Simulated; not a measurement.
# Run report: Al₁₈H, geometry relaxation (part 1 of 2)

System: Al₁₈H (slab, 19 atoms in the cell).
Method: DFT PBE, scalar-relativistic, plane waves, PAW, PAW set soft_1, no spin polarisation.

The structure derives from a Materials Project entry. The input holds or restrains some coordinates. Figures and captions count atoms from 1; the log counts them from 0 in places.

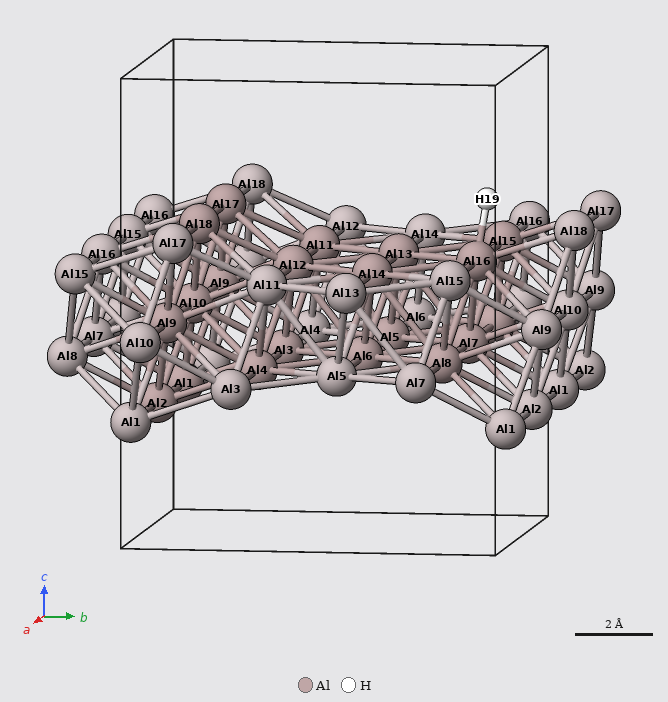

The input geometry (ball-and-stick view of the cell of the calculation, with the vacuum cut short, seen slightly off an axis; neighbours outside the cell are drawn fainter; atoms are numbered from 1 in the order of the input).

Summary

```json
{"quantity": "outcome", "value": "converged under the restraints of the input"}
{"quantity": "electrons treated", "value": "55"}
{"quantity": "free energy", "value": "−9684.3291 eV"}
{"quantity": "work function, top face", "value": "4.29 eV"}
{"quantity": "work function, bottom face", "value": "4.20 eV"}
{"quantity": "Fermi energy", "value": "−0.929 eV"}
{"quantity": "gap on the k-point mesh", "value": "none (metallic)"}
{"quantity": "final volume", "value": "1123.42 Å³"}
{"quantity": "work function (upper face)", "value": "4.29 eV"}
{"quantity": "largest force (length of the vector) at the end, held atoms and coordinates included", "value": "0.294 eV/Å"}
{"quantity": "hardware", "value": "2 threads of Arm Neoverse N1, 98 GiB of memory available, shared host"}
{"quantity": "wall time", "value": "91 s (CPU time 2.9 min)"}
{"quantity": "peak memory", "value": "1.2 GiB"}
```

The input
```yaml
crystal:
  lattice:
    - [5.707086311, 0.0, 0.0]
    - [-1.4267715777, 9.7014842373, 0.0]
    - [0.0, 0.0, 20.2903703481]
  atoms:
    - { symbol: Al, position: [0.2662216041, 0.0648864163, 0.1971378507] }
    - { symbol: Al, position: [0.7662216041, 0.0648864163, 0.1971378507] }
    - { symbol: Al, position: [0.3354806058, 0.3419224231, 0.2462112388] }
    - { symbol: Al, position: [0.8354806058, 0.3419224231, 0.2462112388] }
    - { symbol: Al, position: [0.1493324061, 0.5973296244, 0.2560259164] }
    - { symbol: Al, position: [0.6493324061, 0.5973296244, 0.2560259164] }
    - { symbol: Al, position: [0.4631842064, 0.8527368258, 0.2658405941] }
    - { symbol: Al, position: [0.9631842064, 0.8527368258, 0.2658405941] }
    - { symbol: Al, position: [0.031977207, 0.1277109165, 0.3154271774] }
    - { symbol: Al, position: [0.531977207, 0.1277109165, 0.3154271774] }
    - { symbol: Al, position: [0.0997917582, 0.4042231291, 0.3707799915] }
    - { symbol: Al, position: [0.5997917582, 0.4042231291, 0.3707799915] }
    - { symbol: Al, position: [0.4144000518, 0.6596656508, 0.3785021759] }
    - { symbol: Al, position: [0.9144000518, 0.6596656508, 0.3785021759] }
    - { symbol: Al, position: [0.2263076905, 0.9110819252, 0.3874246333] }
    - { symbol: Al, position: [0.7263076905, 0.9110819252, 0.3874246333] }
    - { symbol: Al, position: [0.296242721, 0.1814071991, 0.4332286793] }
    - { symbol: Al, position: [0.796242721, 0.1814071991, 0.4332286793] }
    - { symbol: H, position: [0.671242721, 0.9314071991, 0.4657946363] }
basis:
  ecutwfc: 420
kpoints:
  mp_grid: { grid: [5, 3, 1] }
hamiltonian:
  xc: pbe
  pseudopotentials: { kind: paw, paw: { folder: soft_1 } }
scf:
  occupations: { method: gaussian, width: 0.1 }
output:
  forces: true
  eigenvalues: true
relax:
  adjacent_minimum: "off"
  f_tol: 0.025
  max_steps: 16
  constraints:
    - { sites: [0, 1, 2, 3, 4, 5, 6, 7, 8, 9, 10, 11, 12, 13, 14, 15, 16, 17] }
    - { sites: [18], fix: xy }
efield:
  axis: 3
  dipole_correction: true
  ramp_width: 0.04
```

Command:
```bash
dft run input.yaml --threads 2 --pin off --max-ram 6144MiB --backend cpu --events-out ev --progress --plain --runs-dir out
```

Log
```
Engine: dft, aarch64-unknown-linux-gnu
Pseudopotentials: kind: paw
Pseudopotential: Al, paw, valence charge 3, recommended cutoff 420 eV (normal), [file]
Pseudopotential: H, paw, valence charge 1, recommended cutoff 420 eV (normal), [file]
Functional definition: PBE
  parameter kappa = 0.804
  parameter beta = 0.06672455060314922
  exchange = pbe_x(kappa = kappa, mu = beta*pi^2/3)
  correlation = pbe_c(beta = beta)
Crystal: 19 atoms, lattice volume = 1123.421 Å³
Basis set: ecut = 420 eV, 22011 PW (Γ), exchange–correlation on 80×144×288 points (8 copies of the dense FFT grid, shifted against one another)
Bands: 47, of which v1, the nominal top of the filled ones, is band 28 counted from 1 (27 counted from 0)
Symmetry: 1 space group operations
Space group: P1 (ITA 1), of the structure as read, at distance tolerance 1.0e-4 Å
k-points: 8 of 15 (time reversal used)
Non-local potential: Al, projectors of the file, l = 0: 2, l = 1: 2, l = 2: 1
Non-local potential: H, projectors of the file, l = 0: 2, l = 1: 1
PAW form: soft (Blöchl's): semilocal exchange-correlation on the pseudo side does not see the compensation charge
PAW one-centre angular grid: Al, 110 points (default); XC on 64 Gauss nodes
PAW one-centre angular grid: H, 110 points (default); XC on 64 Gauss nodes
Initial density: superposition of atomic densities (neutral atoms: chi_scale 0, normalization atom)
Initial wavefunctions: pseudopotential atomic-orbital guess
Functional: x = pbe(κ = 0.804, μ = 0.2195149727645171), c = pbe(β = 0.06672455060314922)
SCF iter   1: F=—  HF=-9687.379296 eV  |F-HF|=—  |Δ(HF+E_count)|=         —  Δρ=1.72e-2  dr2=1.40e1  ethr=3.10e-3  p=-0.000 e·Å  D=-1.01e-7 V/Å  ΔV_dip=0.00 eV  dr2_dipole=1.15e-1  V_vac-E_F(+/−)=6.14/6.14 eV  ⟨swp⟩=8.5  Hψ=2327  notcnv=0
efield: sawtooth ramp at fractional position 0.8115 (placed from the atoms, in the widest stretch of the axis that holds none; the zero of the levels goes with the place), width 0.0400; the density the first Hamiltonian is built on has a dipole p = -0.000 e·Å; the dipole correction subtracts the counter field D = -1.01e-7 V/Å, which shifts the + side's vacuum level by +0.00 eV against the − side's; the planar-averaged density in the ramp window peaks in size at 3.1e-7 e/Å³
preconditioner: auto → LDOS  [metal: Δε(μ)=0.072 eV  Ē_g=6.186 eV  σ=0.100 eV  W_gap=0.35  n_scr=86 (ndim 8)  ℏωp=8.2 eV  f_vac=0.543  D(μ)=5.98/eV (n_scr^D=16)  β→1.0]
SCF iter   2: F=—  HF=-9684.921498 eV  |F-HF|=—  |Δ(HF+E_count)|=    2.46e0  Δρ=8.70e-3  dr2=4.10e0  ethr=3.10e-3  p=-0.040 e·Å  D=-6.47e-3 V/Å  ΔV_dip=0.13 eV  dr2_dipole=1.23e-2  V_vac-E_F(+/−)=3.93/3.80 eV  ⟨swp⟩=3.6  Hψ=862  notcnv=0  defer=79
SCF iter   3: F=—  HF=-9684.342289 eV  |F-HF|=—  |Δ(HF+E_count)|=   5.79e-1  Δρ=1.92e-3  dr2=1.15e-1  ethr=3.10e-3  p=-0.025 e·Å  D=-4.00e-3 V/Å  ΔV_dip=0.08 eV  dr2_dipole=1.59e-3  V_vac-E_F(+/−)=4.50/4.42 eV  ⟨swp⟩=3.0  Hψ=649  notcnv=0  defer=81
SCF iter   4: F=—  HF=-9684.328217 eV  |F-HF|=—  |Δ(HF+E_count)|=   1.41e-2  Δρ=4.64e-4  dr2=5.70e-3  ethr=2.09e-4  p=-0.024 e·Å  D=-3.92e-3 V/Å  ΔV_dip=0.08 eV  dr2_dipole=2.18e-4  V_vac-E_F(+/−)=4.33/4.25 eV  ⟨swp⟩=2.0  Hψ=663  notcnv=0  defer=82
SCF iter   5: F=—  HF=-9684.328816 eV  |F-HF|=—  |Δ(HF+E_count)|=   6.00e-4  Δρ=1.33e-4  dr2=5.15e-4  ethr=1.04e-5  p=-0.029 e·Å  D=-4.64e-3 V/Å  ΔV_dip=0.09 eV  dr2_dipole=1.55e-5  V_vac-E_F(+/−)=4.30/4.21 eV  ⟨swp⟩=2.1  Hψ=497  notcnv=0  defer=82
SCF iter   6: F=—  HF=-9684.328939 eV  |F-HF|=—  |Δ(HF+E_count)|=   1.23e-4  Δρ=3.37e-5  dr2=3.14e-5  ethr=9.36e-7  p=-0.027 e·Å  D=-4.30e-3 V/Å  ΔV_dip=0.09 eV  dr2_dipole=1.63e-6  V_vac-E_F(+/−)=4.29/4.21 eV  ⟨swp⟩=2.0  Hψ=482  notcnv=0  defer=82
SCF iter   7: F=-9684.328952 eV  HF=-9684.328951 eV  |F-HF|=2.84e-7  |Δ(HF+E_count)|=   1.20e-5  Δρ=1.04e-5  dr2=3.76e-6  ethr=2.84e-8  p=-0.027 e·Å  D=-4.36e-3 V/Å  ΔV_dip=0.09 eV  dr2_dipole=5.54e-8  V_vac-E_F(+/−)=4.29/4.20 eV  ⟨swp⟩=30.5  Hψ=3220  notcnv=0
SCF 1 converged in 7 iterations: F = -9684.328952 eV  dr2 = 3.76e-6
  greatest PAW one-centre occupation: 0.494 electrons in one spin orbital (limit 2), on the Al atom at site 0 (counted from 0), in its partial waves of l = 0
relax step   1: F+E_penalty+E_count = -9684.32895153 eV  Δ(F+E_penalty+E_count) = +0.000e0 eV  max|allowed force component| = 4.896e-2 eV/Å  Δτ_max = 0.0000 Å  (7 SCF iters, dr2 threshold 1.56e-5 eV, accepted)
Initial density: handed on by an earlier stage of this run
Initial wavefunctions: those handed on with the density
iter 1 solved again at ethr=7.37e-8 eV; its pass at ethr=3.10e-3 eV (dr2=4.05e-5 eV) is discarded
SCF iter   1: F=—  HF=-9684.329015 eV  |F-HF|=—  |Δ(HF+E_count)|=         —  Δρ=6.28e-5  dr2=4.17e-5  ethr=7.37e-8  p=-0.027 e·Å  D=-4.36e-3 V/Å  ΔV_dip=0.09 eV  dr2_dipole=7.17e-8  V_vac-E_F(+/−)=4.29/4.20 eV  ⟨swp⟩=2.0  Hψ=1024  notcnv=0
efield: sawtooth ramp at fractional position 0.8115 (handed on by an earlier solve), width 0.0400; the density the first Hamiltonian is built on has a dipole p = -0.027 e·Å; the dipole correction subtracts the counter field D = -4.36e-3 V/Å, which shifts the + side's vacuum level by +0.09 eV against the − side's; the planar-averaged density in the ramp window peaks in size at 4.5e-7 e/Å³
preconditioner: auto → LDOS  [metal: Δε(μ)=0.044 eV  Ē_g=5.948 eV  σ=0.100 eV  W_gap=0.23  n_scr=86 (ndim 8)  ℏωp=8.2 eV  f_vac=0.571  D(μ)=9.64/eV (n_scr^D=34)  β→1.0]
SCF iter   2: F=—  HF=-9684.329075 eV  |F-HF|=—  |Δ(HF+E_count)|=   5.98e-5  Δρ=1.21e-5  dr2=2.58e-6  ethr=7.37e-8  p=-0.027 e·Å  D=-4.41e-3 V/Å  ΔV_dip=0.09 eV  dr2_dipole=5.30e-8  V_vac-E_F(+/−)=4.29/4.20 eV  ⟨swp⟩=2.0  Hψ=476  notcnv=0
SCF iter   3: F=—  HF=-9684.329078 eV  |F-HF|=—  |Δ(HF+E_count)|=   2.55e-6  Δρ=3.14e-6  dr2=2.94e-7  ethr=4.69e-9  p=-0.027 e·Å  D=-4.41e-3 V/Å  ΔV_dip=0.09 eV  dr2_dipole=3.04e-9  V_vac-E_F(+/−)=4.29/4.20 eV  ⟨swp⟩=2.0  Hψ=507  notcnv=0
SCF iter   4: F=-9684.329078 eV  HF=-9684.329078 eV  |F-HF|=3.23e-8  |Δ(HF+E_count)|=   2.53e-7  Δρ=9.92e-7  dr2=2.68e-8  ethr=1.82e-10  p=-0.027 e·Å  D=-4.41e-3 V/Å  ΔV_dip=0.09 eV  dr2_dipole=6.92e-11  V_vac-E_F(+/−)=4.29/4.20 eV  ⟨swp⟩=11.6  Hψ=1806  notcnv=0
SCF 2 converged in 4 iterations: F = -9684.329078 eV  dr2 = 2.68e-8
relax step   2: F+E_penalty+E_count = -9684.32907788 eV  Δ(F+E_penalty+E_count) = -1.264e-4 eV  max|allowed force component| = 1.134e-2 eV/Å  Δτ_max = 0.0041 Å  (4 SCF iters, accepted)
```

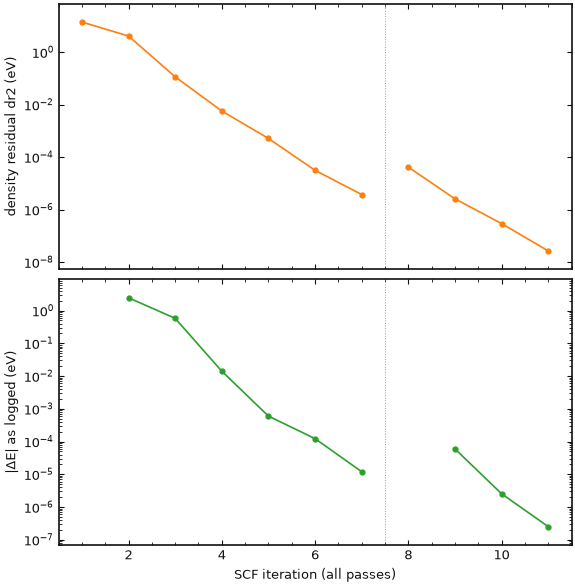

Convergence of the self-consistent field: density residual dr2 and size of the energy change against the SCF iteration. The dotted lines part the SCF passes of the relaxation: geometry steps, rejected trials and re-solves on a re-selected basis. The passes take 7 and 4 iterations.

```
SCF converged after 4 iterations
Free energy (F): -9684.329078 eV
Harris-Foulkes:  -9684.329078 eV  (|F-HF|=3.23e-8)
Internal energy: -9684.280871 eV  (E = F + TS)
E sigma→0 (E₀):  -9684.304974 eV
Entropy (-TS):   -0.048207 eV (-2.537 meV/atom)
Fermi energy:    -0.929034 eV
Dipole field:    D = -0.004413 V/Å  (p = -0.027396 e·Å, saw-weighted, corrected)
Work function:   Φ+ = 4.2927 eV   Φ− = 4.2032 eV
Levels:          The Fermi level and band energies are counted from a zero that moves with the ramp; work functions are not
--- Per-component energies (eV) ---
  E_band       = -269.122832
  E_kinetic    = 383.936349
  E_local      = -8473.027985  (includes V_loc(G=0)·N_el)
  E_nonlocal   = 183.054278
  E_hartree    = 4104.454006
  E_xc         = -666.955637
  E_vxc        = -509.090881  (∫ρ·V_xc dr)
  E_paw        = -8448.666211  (= ΣΔE_a)
  E_vpaw       = -62.840291  (= ΣTr[D̂ρ^β])
  E_aug_tail   = -0.000939  (compensation charges beyond the density's cutoff)
  E_efield     = 0.000060  (sawtooth field / dipole correction)
  E_vefield    = -0.059077  (∫n·V_field dr)
  E_ewald      = 3232.925207
  E_smearing   = -0.048207  (= −TS)
  E_closure    = -0.000000  (closes the sum)
  Σ components = -9684.329078   (vs F -9684.329078, Δ=0.00e0)
```
